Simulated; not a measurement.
# Nb: a trial structure relaxed

Where does Nb go from the start given, structure listed in a database for this formula (Im-3m, No. 229)?

Computed with an electronic-structure code (DFT PBEsol, scalar-relativistic, plane waves, PAW, unless a step's input says otherwise).

### Step 1. The starting structure

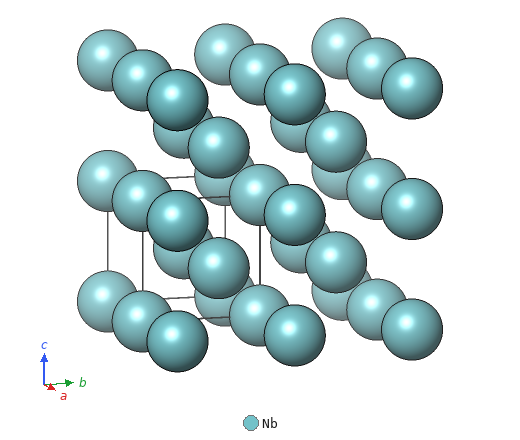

Start, viewed slightly off an axis; niobium teal. 2×2×2 cells are drawn. Atoms on the faces are drawn again on the opposite ones. The cell drawn here is the conventional one.

As a file:

```cif
data_structure
_symmetry_space_group_name_H-M 'Im-3m'
_symmetry_Int_Tables_number 229
_cell_length_a 3.3176
_cell_length_b 3.3176
_cell_length_c 3.3176
_cell_angle_alpha 90.000
_cell_angle_beta 90.000
_cell_angle_gamma 90.000
_cell_volume 36.52
loop_
_atom_site_label
_atom_site_type_symbol
_atom_site_symmetry_multiplicity
_atom_site_Wyckoff_symbol
_atom_site_fract_x
_atom_site_fract_y
_atom_site_fract_z
_atom_site_occupancy
Nb1 Nb 2 a 0.00000 0.00000 0.00000 1
```

### Step 2. A first look at the start

input.yaml

```yaml
crystal:
  lattice:
    - [-1.6588161896, 1.6588161896, 1.6588161896]
    - [1.6588161896, -1.6588161896, 1.6588161896]
    - [1.6588161896, 1.6588161896, -1.6588161896]
  atoms:
    - { symbol: Nb, position: [0.0, 0.0, 0.0] }
basis:
  ecutwfc: 420
kpoints:
  mp_grid: { grid: [8, 8, 8] }
hamiltonian:
  xc: pbesol
scf:
  occupations: { method: gaussian, width: 0.1 }
  lower_state_search: "off"
output:
  forces: true
  stress: true
  eigenvalues: true
```

Output (excerpt; [...] marks lines left out):

```text
[...]
SCF converged after 6 iterations
Free energy (F): -4495.465902 eV
[...]
E sigma→0 (E₀):  -4495.462575 eV
Entropy (-TS):   -0.006653 eV (-6.653 meV/atom)
Fermi energy:    17.220662 eV
[...]
--- Forces (eV/Å), atoms counted from 1 ---
  atom   1  Nb    -0.00000000    -0.00000000    -0.00000000
[...]
--- Stress (GPa, compression-positive) ---
       -6.631013       0.000000      -0.000000
        0.000000      -6.631013       0.000000
       -0.000000       0.000000      -6.631013
  P = ⅓ Tr σ = -6.6310 GPa (-66.310 kbar)
--- Band table (eV; the first three rows and the last of 29) ---
  k-point 0: bands = ["-36.9285", "-12.2859", "-12.2859", "-12.2859", "11.4466", "17.7120", "17.7120", "17.7120", "20.5782", "20.5782", "31.4481"]
[...]
```

Wall time 0.64 s (1 thread of an Arm CPU, shared host); peak memory 0.24 GiB.

Read-out: pressure -6.6 GPa, largest force 0.00 eV/Å, gap on this mesh none (metal). With stress or forces this large, a rough relaxation on a coarse mesh goes ahead of the careful one.

### Step 3. Coarse relaxation

input.yaml: that of step 2 with these lines changed.

```diff
@@ -20 +20,6 @@
   eigenvalues: true
+relax:
+  adjacent_minimum: "off"
+  f_tol: 0.04
+  max_steps: 70
+  cell: { stress_tol: 0.4 }
```

Output:

```text
Warning: RAYON_NUM_THREADS=1 ignored (pool sized by the plan → 1); use --threads N
Engine: dft, aarch64-unknown-linux-gnu
Pseudopotentials: kind: paw
Pseudopotential: Nb, paw, valence charge 13, recommended cutoff 420 eV (normal), Nb.paw
Functional definition: PBEsol
  exchange = pbesol_x
  correlation = pbesol_c
Crystal: 1 atoms, lattice volume = 18.258 Å³
Basis set: ecut = 420 eV, 369 PW (Γ), exchange–correlation on 40×40×40 points (8 copies of the dense FFT grid, shifted against one another)
Bands: 11, of which v1, the nominal top of the filled ones, is band 7 counted from 1 (6 counted from 0)
Symmetry: 48 space group operations
Space group: Im-3m (ITA 229), of the structure as read, at distance tolerance 2.6e-5 Å
k-points: 29 of 512
Non-local potential: Nb, projectors of the file, l = 0: 3, l = 1: 2, l = 2: 2, l = 3: 1
PAW form: soft (Blöchl's): semilocal exchange-correlation on the pseudo side does not see the compensation charge
PAW frozen core: Nb, regenerated for the run's functional, and the local potential with it (the file was generated under x = pbe(κ = 0.804, μ = 0.2195149727645171), c = pbe(β = 0.06672455060314922))
PAW one-centre angular grid: Nb, 590 points (default); XC on 64 Gauss nodes
Initial density: superposition of atomic densities (neutral atoms: chi_scale 0, normalization atom), corrected by the library's trained network
Initial wavefunctions: pseudopotential atomic-orbital guess
Functional: x = pbesol(κ = 0.804, μ = 0.12345679012345678), c = pbesol(β = 0.046)
SCF iter   1: F=—  HF=-4495.469043 eV  |F-HF|=—  |Δ(HF+E_count)|=         —  Δρ=7.54e-3  dr2=8.96e-3  ethr=1.77e-3  ⟨swp⟩=4.9  Hψ=1834  notcnv=0
preconditioner: auto → none  [metal: Δε(μ)=0.076 eV  Ē_g=7.548 eV  σ=0.100 eV  W_gap=0.40  n_scr=0 (ndim 8)  ℏωp=19.4 eV  f_vac=0.000  D(μ)=1.25/eV (n_scr^D=12)]
SCF iter   2: F=—  HF=-4495.466017 eV  |F-HF|=—  |Δ(HF+E_count)|=   3.03e-3  Δρ=2.62e-3  dr2=5.00e-4  ethr=6.89e-5  ⟨swp⟩=2.1  Hψ=669  notcnv=0
SCF iter   3: F=—  HF=-4495.465911 eV  |F-HF|=—  |Δ(HF+E_count)|=   1.06e-4  Δρ=8.71e-4  dr2=5.44e-5  ethr=3.84e-6  ⟨swp⟩=1.0  Hψ=307  notcnv=0
SCF iter   4: F=—  HF=-4495.465902 eV  |F-HF|=—  |Δ(HF+E_count)|=   9.37e-6  Δρ=3.56e-5  dr2=9.22e-8  ethr=4.19e-7  ⟨swp⟩=1.1  Hψ=326  notcnv=0
iter 5 did not close the SCF: its close was put off for the readings that it lacked (scf_convergence_deferred on its scf_iter line)
SCF iter   5: F=-4495.465902 eV  HF=-4495.465902 eV  |F-HF|=1.19e-9  |Δ(HF+E_count)|=   1.44e-7  Δρ=5.92e-6  dr2=2.11e-9  ethr=7.09e-10  ⟨swp⟩=2.0  Hψ=478  notcnv=0
SCF iter   6: F=-4495.465902 eV  HF=-4495.465902 eV  |F-HF|=0.00e0  |Δ(HF+E_count)|=  6.64e-10  Δρ=2.34e-7  dr2=3.94e-12  ethr=1.62e-11  ⟨swp⟩=2.5  Hψ=1100  notcnv=0
SCF 1 converged in 6 iterations: F = -4495.465902 eV  dr2 = 3.94e-12
relax step   1: F+E_penalty+E_count = -4495.46590171 eV  Δ(F+E_penalty+E_count) = +0.000e0 eV  max|allowed force component| = 0.000e0 eV/Å  Δτ_max = 0.0000 Å  P = -6.631 GPa  Ω = 18.258 Å³  (6 SCF iters, dr2 threshold 1.00e-7 eV, accepted)
Crystal: 1 atoms, lattice volume = 15.967 Å³
Basis set: ecut = 420 eV, 321 PW (Γ), exchange–correlation on 40×40×40 points (8 copies of the dense FFT grid, shifted against one another)
Initial density: handed on by an earlier stage of this run
Initial wavefunctions: those handed on with the density
iter 1 solved again at ethr=1.39e-5 eV; its pass at ethr=3.10e-3 eV (dr2=1.81e-3 eV) is discarded
SCF iter   1: F=—  HF=-4495.377306 eV  |F-HF|=—  |Δ(HF+E_count)|=         —  Δρ=5.50e-3  dr2=1.78e-3  ethr=1.39e-5  ⟨swp⟩=1.5  Hψ=2515  notcnv=0
preconditioner: auto → none  [metal: Δε(μ)=0.038 eV  Ē_g=8.557 eV  σ=0.100 eV  W_gap=0.21  n_scr=0 (ndim 8)  ℏωp=20.8 eV  f_vac=0.000  D(μ)=1.52/eV (n_scr^D=18)]
SCF iter   2: F=—  HF=-4495.378042 eV  |F-HF|=—  |Δ(HF+E_count)|=   7.37e-4  Δρ=2.53e-3  dr2=3.54e-4  ethr=1.37e-5  ⟨swp⟩=1.0  Hψ=319  notcnv=0
SCF iter   3: F=—  HF=-4495.378331 eV  |F-HF|=—  |Δ(HF+E_count)|=   2.88e-4  Δρ=3.64e-4  dr2=1.39e-5  ethr=2.73e-6  ⟨swp⟩=1.0  Hψ=319  notcnv=0
SCF iter   4: F=—  HF=-4495.378331 eV  |F-HF|=—  |Δ(HF+E_count)|=   7.57e-8  Δρ=6.02e-5  dr2=1.28e-7  ethr=1.07e-7  ⟨swp⟩=2.1  Hψ=471  notcnv=0
SCF iter   5: F=-4495.378331 eV  HF=-4495.378331 eV  |F-HF|=1.80e-10  |Δ(HF+E_count)|=   2.77e-8  Δρ=2.03e-6  dr2=4.47e-10  ethr=7.69e-10  ⟨swp⟩=4.9  Hψ=1366  notcnv=0
SCF 2 converged in 5 iterations: F = -4495.378331 eV  dr2 = 4.47e-10
relax step   2: F+E_penalty+E_count = -4495.37833067 eV  Δ(F+E_penalty+E_count) = +8.757e-2 eV  max|allowed force component| = 0.000e0 eV/Å  Δτ_max = 0.0000 Å  P = +21.927 GPa  Ω = 15.967 Å³  energy of the carried Pulay correction = +3.115e-4 eV  (5 SCF iters, dr2 threshold 1.00e-7 eV, rejected (line search))
Crystal: 1 atoms, lattice volume = 17.670 Å³
iter 1 solved again at ethr=1.06e-5 eV; its pass at ethr=3.10e-3 eV (dr2=1.38e-3 eV) is discarded
SCF iter   1: F=—  HF=-4495.479552 eV  |F-HF|=—  |Δ(HF+E_count)|=         —  Δρ=4.21e-3  dr2=1.28e-3  ethr=1.06e-5  ⟨swp⟩=1.0  Hψ=2405  notcnv=0
preconditioner: auto → none  [metal: Δε(μ)=0.062 eV  Ē_g=7.775 eV  σ=0.100 eV  W_gap=0.34  n_scr=0 (ndim 8)  ℏωp=19.8 eV  f_vac=0.000  D(μ)=1.33/eV (n_scr^D=12)]
SCF iter   2: F=—  HF=-4495.479981 eV  |F-HF|=—  |Δ(HF+E_count)|=   4.29e-4  Δρ=1.87e-3  dr2=2.27e-4  ethr=9.83e-6  ⟨swp⟩=1.8  Hψ=418  notcnv=0
SCF iter   3: F=—  HF=-4495.480167 eV  |F-HF|=—  |Δ(HF+E_count)|=   1.86e-4  Δρ=3.17e-4  dr2=9.45e-6  ethr=1.75e-6  ⟨swp⟩=1.0  Hψ=319  notcnv=0
SCF iter   4: F=—  HF=-4495.480169 eV  |F-HF|=—  |Δ(HF+E_count)|=   2.02e-6  Δρ=4.55e-5  dr2=8.50e-8  ethr=7.27e-8  ⟨swp⟩=2.2  Hψ=476  notcnv=0
SCF iter   5: F=—  HF=-4495.480169 eV  |F-HF|=—  |Δ(HF+E_count)|=   3.44e-8  Δρ=2.46e-6  dr2=3.68e-10  ethr=4.92e-12  ⟨swp⟩=3.4  Hψ=1289  notcnv=0
SCF iter   6: F=-4495.480169 eV  HF=-4495.480169 eV  |F-HF|=9.09e-13  |Δ(HF+E_count)|=  8.73e-11  Δρ=2.38e-7  dr2=3.42e-12  ethr=2.83e-12  ⟨swp⟩=2.2  Hψ=1053  notcnv=0
SCF 3 converged in 6 iterations: F = -4495.480169 eV  dr2 = 3.42e-12
relax step   3: F+E_penalty+E_count = -4495.48016928 eV  Δ(F+E_penalty+E_count) = -1.427e-2 eV  max|allowed force component| = 0.000e0 eV/Å  Δτ_max = 0.0000 Å  P = -0.941 GPa  Ω = 17.670 Å³  energy of the carried Pulay correction = +7.623e-5 eV  (6 SCF iters, accepted)
Crystal: 1 atoms, lattice volume = 17.576 Å³
iter 1 solved again at ethr=2.03e-8 eV; its pass at ethr=3.10e-3 eV (dr2=2.63e-6 eV) is discarded
SCF iter   1: F=—  HF=-4495.480440 eV  |F-HF|=—  |Δ(HF+E_count)|=         —  Δρ=2.21e-4  dr2=3.36e-6  ethr=2.03e-8  ⟨swp⟩=2.3  Hψ=2228  notcnv=0
preconditioner: auto → none  [metal: Δε(μ)=0.057 eV  Ē_g=7.812 eV  σ=0.100 eV  W_gap=0.31  n_scr=0 (ndim 8)  ℏωp=19.8 eV  f_vac=0.000  D(μ)=1.33/eV (n_scr^D=12)]
SCF iter   2: F=—  HF=-4495.480441 eV  |F-HF|=—  |Δ(HF+E_count)|=   1.44e-6  Δρ=1.04e-4  dr2=7.26e-7  ethr=2.03e-8  ⟨swp⟩=1.0  Hψ=319  notcnv=0
SCF iter   3: F=-4495.480442 eV  HF=-4495.480442 eV  |F-HF|=6.56e-9  |Δ(HF+E_count)|=   4.24e-7  Δρ=1.03e-5  dr2=1.25e-8  ethr=7.69e-10  ⟨swp⟩=3.0  Hψ=1119  notcnv=0
SCF 4 converged in 3 iterations: F = -4495.480442 eV  dr2 = 1.25e-8
relax step   4: F+E_penalty+E_count = -4495.48044188 eV  Δ(F+E_penalty+E_count) = -2.726e-4 eV  max|allowed force component| = 0.000e0 eV/Å  Δτ_max = 0.0000 Å  P = +0.055 GPa  Ω = 17.576 Å³  energy of the carried Pulay correction = +8.859e-5 eV  (3 SCF iters, dr2 threshold 1.00e-7 eV, accepted)
Initial wavefunctions: pseudopotential atomic-orbital guess (no wavefunctions were taken with the density)
iter 1 solved again at ethr=1.85e-8 eV; its pass at ethr=3.10e-3 eV (dr2=2.40e-6 eV) is discarded
SCF iter   1: F=—  HF=-4495.480351 eV  |F-HF|=—  |Δ(HF+E_count)|=         —  Δρ=4.69e-5  dr2=6.52e-8  ethr=1.85e-8  ⟨swp⟩=3.1  Hψ=2783  notcnv=0
SCF iter   2: F=—  HF=-4495.480353 eV  |F-HF|=—  |Δ(HF+E_count)|=   1.28e-6  Δρ=2.17e-5  dr2=8.80e-9  ethr=5.02e-10  ⟨swp⟩=2.1  Hψ=505  notcnv=0
SCF iter   3: F=-4495.480353 eV  HF=-4495.480353 eV  |F-HF|=7.33e-10  |Δ(HF+E_count)|=   9.05e-9  Δρ=5.10e-6  dr2=4.73e-10  ethr=4.92e-12  ⟨swp⟩=2.9  Hψ=1228  notcnv=0
SCF 5 converged in 3 iterations: F = -4495.480353 eV  dr2 = 4.73e-10
relax step   5: F+E_penalty+E_count = -4495.48035266 eV  Δ(F+E_penalty+E_count) = +8.922e-5 eV  max|allowed force component| = 0.000e0 eV/Å  Δτ_max = 0.0000 Å  P = +0.056 GPa  Ω = 17.576 Å³  stress off target by 5.58e-2 GPa  SCF on the basis re-selected at this cell (its energy is not comparable with the rows above)  (3 SCF iters)
basis re-selected at this cell: Δ(F+E_penalty+E_count) = +8.922e-5 eV, ΔP = +0.001 GPa vs the last step (what re-selecting the basis moved, of the pressure what is left beyond the Pulay correction that the steps carried, after the strain that the cell walked since its last selection, with what the two solves' SCF thresholds leave and, on support functions, any second-order correction that the steps lacked; it is no measure of the basis error at this ecutwfc). This SCF's stress stands 5.58e-2 GPa from its target on what of the cell is left free (relax.cell.stress_tol is 4.00e-1 GPa) and its largest allowed force component is 0.00e0 eV/Å (relax.f_tol is 4.00e-2 eV/Å): within both
SCF converged after 3 iterations
Free energy (F): -4495.480353 eV
Harris-Foulkes:  -4495.480353 eV  (|F-HF|=7.33e-10)
Internal energy: -4495.473690 eV  (E = F + TS)
E sigma→0 (E₀):  -4495.477021 eV
Entropy (-TS):   -0.006663 eV (-6.663 meV/atom)
Fermi energy:    18.003398 eV
--- Per-component energies (eV) ---
  E_band       = -62.133764
  E_kinetic    = 395.884417
  E_local      = -679.850491  (includes V_loc(G=0)·N_el)
  E_nonlocal   = 121.658737
  E_hartree    = 211.085303
  E_xc         = -174.834363
  E_vxc        = -212.971200  (∫ρ·V_xc dr)
  E_paw        = -3017.838843  (= ΣΔE_a)
  E_vpaw       = -109.025613  (= ΣTr[D̂ρ^β])
  E_aug_tail   = 0.000006  (compensation charges beyond the density's cutoff)
  E_ewald      = -1351.767166
  E_core_change = 0.188709  (= ΣΔE_core)
  E_smearing   = -0.006663  (= −TS)
  E_closure    = 0.000000  (closes the sum)
  Σ components = -4495.480353   (vs F -4495.480353, Δ=0.00e0)
--- Forces (eV/Å), atoms counted from 1 ---
  atom   1  Nb     0.00000000     0.00000000     0.00000000
  max |Σ_I F_I| component: 2.98e-32 eV/Å
--- Stress (GPa, compression-positive) ---
        0.055751      -0.000000       0.000000
       -0.000000       0.055751       0.000000
       -0.000000       0.000000       0.055751
  P = ⅓ Tr σ = 0.0558 GPa (0.558 kbar)
--- Band table (eV; the first three rows and the last of 29) ---
  k-point 0: bands = ["-36.0956", "-11.3697", "-11.3697", "-11.3697", "12.1681", "18.4855", "18.4855", "18.4855", "21.4797", "21.4797", "32.3346"]
  k-point 1: bands = ["-36.0563", "-11.6018", "-11.4401", "-11.3718", "12.8038", "18.1014", "18.3533", "19.1183", "21.0061", "21.4898", "32.7976"]
  k-point 2: bands = ["-35.9602", "-12.1374", "-11.6064", "-11.3771", "14.1295", "17.3070", "18.0274", "20.8884", "20.9513", "21.6368", "32.5679"]
  k-point 28: bands = ["-35.6305", "-12.3758", "-12.3758", "-12.3758", "14.2595", "14.2595", "23.9324", "23.9324", "23.9324", "27.3943", "27.3943"]
--- Relaxed structure (4 steps of the walk, 3 accepted, 1 SCFs on fresh bases) ---
  F+E_penalty+E_count = -4495.48035266 eV   max|allowed force component| = 0.000e0 eV/Å   (the final SCF, on the basis selected at the relaxed cell)
  cell:  # Å, volume = 17.5760 Å³
    - [-1.6378968038034434, 1.6378968038034434, 1.6378968038034434]
    - [1.6378968038034434, -1.6378968038034434, 1.6378968038034434]
    - [1.6378968038034434, 1.6378968038034434, -1.6378968038034434]
  atoms:
    - { symbol: Nb, position: [0.0, 0.0, 0.0] }
```

Wall time 2.9 s (1 thread of an Arm CPU, shared host); peak memory 0.26 GiB.

Relaxation path:

| step | energy from step 1 (eV/cell) | largest force component (eV/Å) | pressure (GPa) | volume (Å³) |
| --- | --- | --- | --- | --- |
| 1 | 0.0000 | 0.0000 | -6.63 | 18.26 |
| 2 | 0.0876 | 0.0000 | 21.93 | 15.97 |
| 3 | -0.0143 | 0.0000 | -0.94 | 17.67 |
| 4 | -0.0145 | 0.0000 | 0.05 | 17.58 |
| 5 | -0.0145 | 0.0000 | 0.06 | 17.58 |

Step 1 is the start. Step 5 repeats the geometry before it on a plane-wave basis chosen anew for that cell, so its energy need not be comparable with the rows above. The walk judges its steps with a correction for the finite basis (Pulay term) that this column leaves out, so accepted steps can climb here and lower ones be refused.

Lengths and angles in the start's conventional setting:

|  | before | after | change |
| --- | --- | --- | --- |
| a (Å) | 3.318 | 3.276 | -1.3 % |
| b (Å) | 3.318 | 3.276 | -1.3 % |
| c (Å) | 3.318 | 3.276 | -1.3 % |
| volume (Å³/atom) | 18.26 | 17.58 | -3.7 % |
| shortest distance (Å) | 2.873 | 2.837 | -1.3 % |
| space group (0.01 Å) | Im-3m | Im-3m | same |

Forces and stress were held to the start's 48 operations: a distortion of lower symmetry was not tested.

(Part 1 of 2 ends here.)
